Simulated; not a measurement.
# Al_Si in SiC (F-43m), charge −1, part 2 of 2

Wanted: the geometry of Al_Si at charge −1 in SiC (F-43m), and the states that it brings. We take a cell of 54 host atoms with 1 Si taken out and 1 Al put in.

Plane-wave PAW DFT, r2SCAN; relaxation and single points of a defect supercell at fixed charge in a uniform background.

So far: The starting structure; Geometry, r2SCAN.

## (3) Single point on the relaxed structure

Level of this step: plane-wave PAW DFT, r2SCAN; single point of a charged defect supercell on the structure relaxed with r2SCAN; PAW set soft_1.

This run also reports how far each state near the gap is spread.

Contents of qm1.point/input.yaml:

```yaml
crystal:
  checkpoint: "../qm1.relax.run"
  host: checkpoint
total_charge: -1
basis:
  ecutwfc: 500
  xc_grid: 2
hamiltonian:
  xc: r2scan
  pseudopotentials: { kind: paw, paw: { folder: soft_1 } }
kpoints:
  mp_grid: { grid: [2, 2, 2], shift: [0.5, 0.5, 0.5] }
scf:
  occupations: { method: fixed }
  max_iter: 100
output:
  forces: true
  eigenvalues: true
  charged_corrections:
    epsilon: 7.06
    static_epsilon: 10.43
    defect_position: [0.333333, 0.666667, 0.666667]
  eigenstates: { localisation: true }
  populations: true
  band_densities: [{ bands: [v1, v1] }, { bands: [c1, c1] }]
  write_density: true
  write_potential: true
  volumetric_format: npy
  elf: true
checkpoint:
  read: "../qm1.relax.run"
  write: "../qm1.point.run"
  compress: false
  write_wavefunctions: false
  write_every: 100000
```

Launch:

```sh
$ dft run input.yaml --threads 4 --pin off --max-ram 7536MiB --backend cpu --events-out ev --progress --plain --runs-dir out
```

Numbers of over 12 decimals in the logs are rounded to 6 here.

Output:

```text
[...]
Warning: the atoms were moved onto the symmetric positions of the space group found under crystal.symmetry.tolerance 1.0e-5 (fractional; [...]
Warning: checkpoint.read: the run can stay near the saved state's solution: 22 site(s) moved relative to the saved geometry (max |Δs| = 2.328e-6 fractional); [...]
crystal.checkpoint: the structure is that of <dir>, a `relax` run, at its step 5: its result, under r2scan at a charge of -1 e; 54 atoms read, 0 with a starting moment; crystal.structure_sha256 for this input is
[...]
Crystal: 54 atoms, lattice volume = 558.142 Å³
Basis set: ecut = 500 eV, 14163 PW (Γ), exchange–correlation on 144×144×144 points (8 copies of the dense FFT grid, shifted against one another)
Bands: 162, of which v1, the nominal top of the filled ones, is band 108 counted from 1 (107 counted from 0)
Symmetry: 2 space group operations
[...]
k-points: 3 of 8 (time reversal used)
[...]
SCF iter   1: F=—  HF=-23956.122244 eV  |F-HF|=—  |Δ(HF+E_count)|=         —  Δρ=1.03e-6  dr2=6.48e-9  dr2_τ=1.76e-8  ethr=6.44e-8  ⟨swp⟩=4.0  Hψ=3215  notcnv=0  defer=156
eigensolver tolerance schedule: the retry pair's looser diagonalisation over-reported the residual by 21483.51 of it (diagonalisation noise at 0.81 of the residual, at the tolerance the schedule requests for it); [...]
[...]
SCF iter   2: F=—  HF=-23956.122018 eV  |F-HF|=—  |Δ(HF+E_count)|=   2.26e-4  Δρ=6.41e-7  dr2=2.51e-9  dr2_τ=3.40e-10  ethr=3.00e-12  ⟨swp⟩=23.0  Hψ=5338  notcnv=0
SCF iter   3: F=-23956.122018 eV  HF=-23956.122018 eV  |F-HF|=1.56e-10  |Δ(HF+E_count)|=  2.51e-10  Δρ=3.85e-7  dr2=9.06e-10  dr2_τ=1.76e-11  ethr=1.16e-12  ⟨swp⟩=5.0  Hψ=2261  notcnv=0
SCF 1 converged in 3 iterations: F = -23956.122018 eV  dr2 = 9.06e-10
[...]
SCF converged after 3 iterations
Free energy (F): -23956.122018 eV
[...]
Internal energy: -23956.122018 eV  (E = F + TS)
E sigma→0 (E₀):  -23956.122018 eV
Fermi energy:    9.367437 eV
[...]
--- Forces (eV/Å), atoms counted from 1 ---
  atom   1  Si     0.00072311    -0.00013295    -0.00000213
  atom   2  C     -0.00024664    -0.00007712     0.00020172
  [... 2 atoms left out ...]
  atom   5  Si     0.00008350    -0.00025513     0.00468373
  [... 11 atoms left out ...]
  atom  17  Si    -0.00431907    -0.00015726    -0.00008090
  atom  18  C      0.00214469    -0.00265620    -0.00243289
  [... 2 atoms left out ...]
  atom  21  Si     0.00468373    -0.00025513     0.00008350
  [... 1 atom left out ...]
  atom  23  Si     0.00008964    -0.00428242     0.00008964
  [... 6 atoms left out ...]
  atom  30  C     -0.00236094     0.00179186    -0.00236094
  [... 2 atoms left out ...]
  atom  33  Si    -0.00008090    -0.00015726    -0.00431907
  atom  34  C     -0.00243289    -0.00265620     0.00214469
  atom  35  Al    -0.00009174     0.00025883    -0.00009174
  atom  36  C      0.00223779     0.00193870     0.00223779
  [... 18 atoms left out ...]
  max |Σ_I F_I| component: 5.86e-3 eV/Å
--- Charged-cell corrections in eV (Makov–Payne, q = -1.000 e, ε = 7.060 of the electrons, 10.430 with the ions) ---
[...]
E_corr1          = +0.357746  (monopole, q²α_M/2εL)
  F Makov-Payne    = n/a  (the rows are of the electrons' constant alone; dft place-levels tells what screens the charge)
[...]
--- Band table (eV) ---
[...]
[... further k-points left out ...]
--- Löwdin populations: 54 sites ---
  site symbol       q [e]
     0     Si      2.9633
     1      C      4.9786
  [... 2 atoms left out ...]
     4     Si      2.9525
  [... 11 atoms left out ...]
    16     Si      2.9525
    17      C      5.0681
  [... 2 atoms left out ...]
    20     Si      2.9525
  [... 1 atom left out ...]
    22     Si      2.9522
  [... 6 atoms left out ...]
    29      C      5.0681
  [... 2 atoms left out ...]
    32     Si      2.9525
    33      C      5.0681
    34     Al      2.1009
    35      C      5.0679
  [... 18 atoms left out ...]
  spilling = 0.010117 (of n_electrons = 216.000000)
--- Band densities, each state counted as filled ---
  window                                       electrons  max residual (eV)  cut levels
  bands: [v1, v1]                               2.000000             3.5e-9           1
  bands: [c1, c1]                               2.000000             9.6e-5           1
```

It took 35 s on 4 threads of Intel Xeon Platinum 8259CL at 2.50GHz (Skylake/Cascade Lake), shared host; peak memory 2.1 GiB.

From eigenstates.tsv, first k-point; energies on the run's zero. The participation number counts the atoms that a state is spread over, of 54; bands count from 0.

| spin | band | energy (eV) | occupation | participation | largest share on | share |
| --- | --- | --- | --- | --- | --- | --- |
| both | 102 | 8.579 | 2.00 | 33.0 | C16 | 0.07 |
| both | 103 | 8.815 | 2.00 | 12.6 | C36 | 0.23 |
| both | 104 | 8.868 | 2.00 | 28.0 | C18 | 0.08 |
| both | 105 | 8.868 | 2.00 | 28.0 | C30 | 0.11 |
| both | 106 | 9.367 | 2.00 | 21.4 | C30 | 0.14 |
| both | 107 | 9.367 | 2.00 | 21.4 | C18 | 0.12 |
| both | 108 | 12.183 | 0.00 | 49.6 | Si3 | 0.03 |
| both | 109 | 12.183 | 0.00 | 49.6 | Si7 | 0.03 |
| both | 110 | 12.195 | 0.00 | 49.6 | Si19 | 0.03 |
| both | 111 | 12.940 | 0.00 | 50.2 | Si49 | 0.03 |
| both | 112 | 12.940 | 0.00 | 50.2 | Si19 | 0.03 |

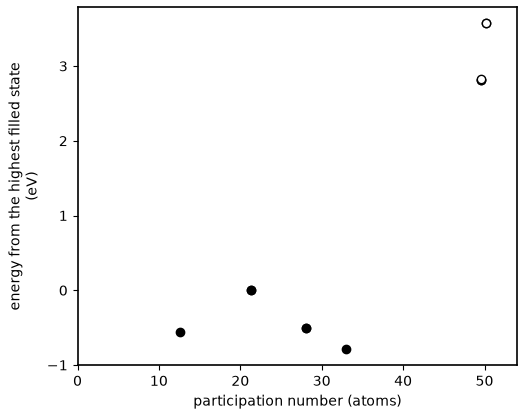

States next to the filling edge at the first k-point: energy against spread. Filled marks are occupied, open marks empty.

Under r2SCAN at the first k-point of a 2×2×2 shifted mesh, the highest filled state is spread over 21 of 54 atoms, and the lowest empty one, 2.82 eV above it, is spread over 50 of 54 atoms.

Löwdin populations of the atoms near the centre, and their excess over far atoms of the same element, which can also hold differences between inequivalent host sites (the log counts sites from 0):

| atom | distance from the centre (Å) | electrons | excess |
| --- | --- | --- | --- |
| Al35 | 0.01 | 2.101 | - |
| C34 | 1.96 | 5.068 | 0.087 |
| C18 | 1.96 | 5.068 | 0.087 |
| C36 | 1.97 | 5.068 | 0.087 |
| C30 | 1.97 | 5.068 | 0.087 |
| Si21 | 3.07 | 2.952 | -0.010 |
| Si5 | 3.07 | 2.952 | -0.010 |
| Si33 | 3.07 | 2.952 | -0.010 |

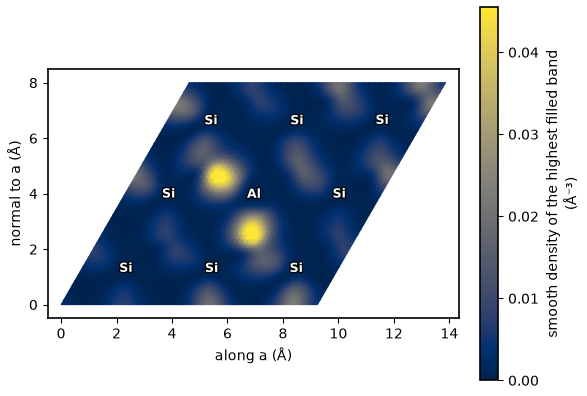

Smooth density of the highest filled band in the ac plane at fractional y = 0.667, through the centre, with atoms of Si and Al within 0.45 Å of it.

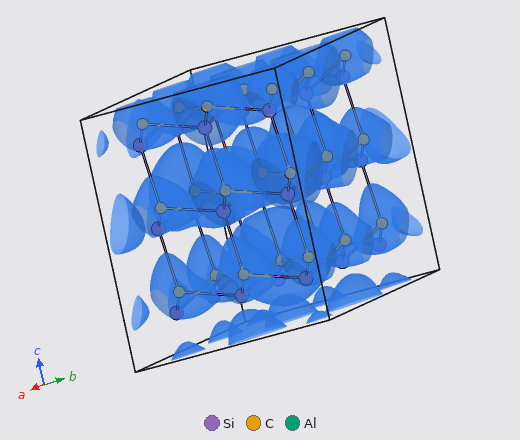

Surface of smooth density of the highest filled band = 0.006 Å⁻³, which holds about 70 % of the integral of its size.

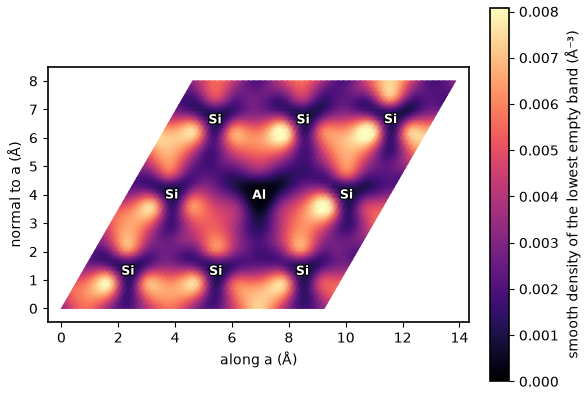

Smooth density of the lowest empty band in the ac plane at fractional y = 0.667, through the centre, with atoms of Si and Al within 0.45 Å of it.

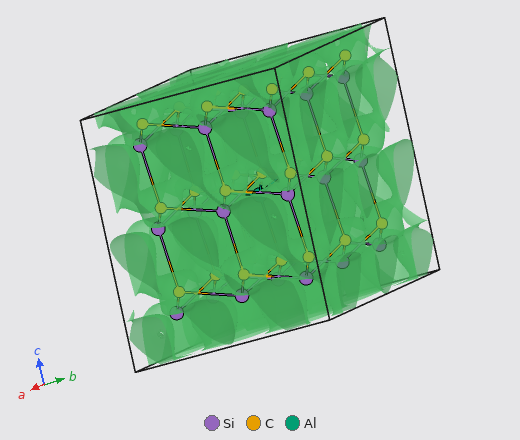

Surface of smooth density of the lowest empty band = 0.0036 Å⁻³, which holds about 70 % of the integral of its size.

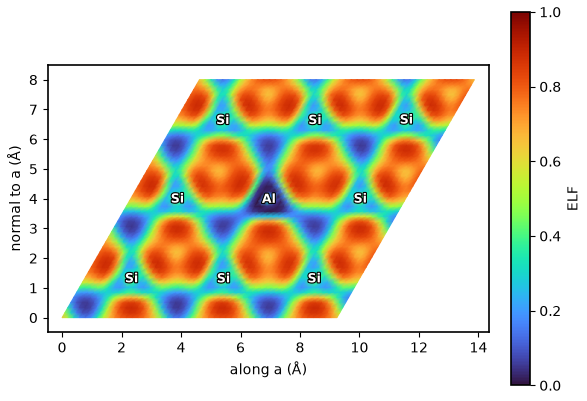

ELF in the ac plane at fractional y = 0.667, through the centre, with atoms of Si and Al within 0.45 Å of it. It is the smooth field of the valence electrons, not physical close to the nuclei.

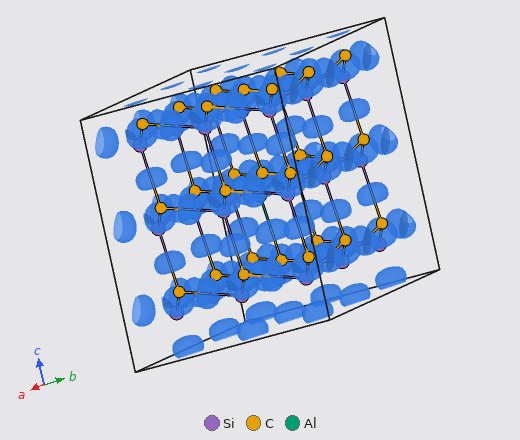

Surface of ELF = 0.85.

From the caveats of place-levels on the r2SCAN run of this state at a 2×2×2 shifted mesh, each cut to its opening words:

- charge −1: it parts from the run at its places by a charge that spreads by about 2.3 Å along one vector (1.3 Å or more is wide), by its potential at epsilon 7.06, taken [...]
- charge −1: its alignment with the host at atomic sites is doubtful: the mean over the far sites moves by +0.1567 eV from their farther parts to their nearer, more than [...]

## (4) Summary of results

```
charge                                                                 : −1
total moment                                                           : none, the run has no spin polarisation
energy gained in the first finished relaxation of this state as set up : 1.78 eV, from the randomly displaced start
largest displacement from the ideal sites                              : 0.08 Å
neighbours of Al35                                                     : C 1.96, C 1.96, C 1.96, C 1.96, Si 3.07, Si 3.07, Si 3.07, Si 3.07, Si 3.07, Si 3.07, Si 3.07, Si 3.07, Si 3.07, Si 3.07 Å
move of Al35 off its site                                              : 0.00 Å
highest filled state at the first k-point                              : spread over 21 of 54 atoms
lowest empty state at the first k-point                                : 2.82 eV above it, spread over 50 of 54 atoms
```

At charge −1 the cell relaxes by 1.78 eV from its start (a figure that depends in part on that start) in its first finished relaxation; after the last one (r2SCAN) atoms stand up to 0.08 Å from the ideal sites; at the first k-point the highest filled state is spread over 21 of 54 atoms and the lowest empty one lies 2.82 eV above it. place-levels (r2SCAN) holds charge −1 at 0 μB, and puts (0/−1) at 0.19 eV above the valence top, with a gap of 1.71 eV. The energy fell by 1.777 eV from the randomly displaced start; against the sites as typed, C36 ends farthest off, by 0.08 Å, once the mean shift is taken out. Against a neutral run at the same places, place-levels reads the difference in charge as wide (2.30 Å where it is widest against the cell, wide from 1.31 Å); the carrier so read can be that of either run. What this leaves open: r2SCAN makes the gap too small and tends to spread out bound carriers.

[Logs are printed without paths, hosts, clocks, repeated set-up lines and the standing remarks that a program may print on its own settings, such as how far it seeks lower states.]

[Hosts, paths, dates, database ids (printed as entryN), source tags and the programs' standing remarks are cut or masked in the printed files.]

[A defect's name tells the site on which it was built; relaxed atoms can leave that site.]

[For some hosts the program warned that the k-mesh of the response run may be too coarse for force constants and the static dielectric constant; such warnings are not shown here.]
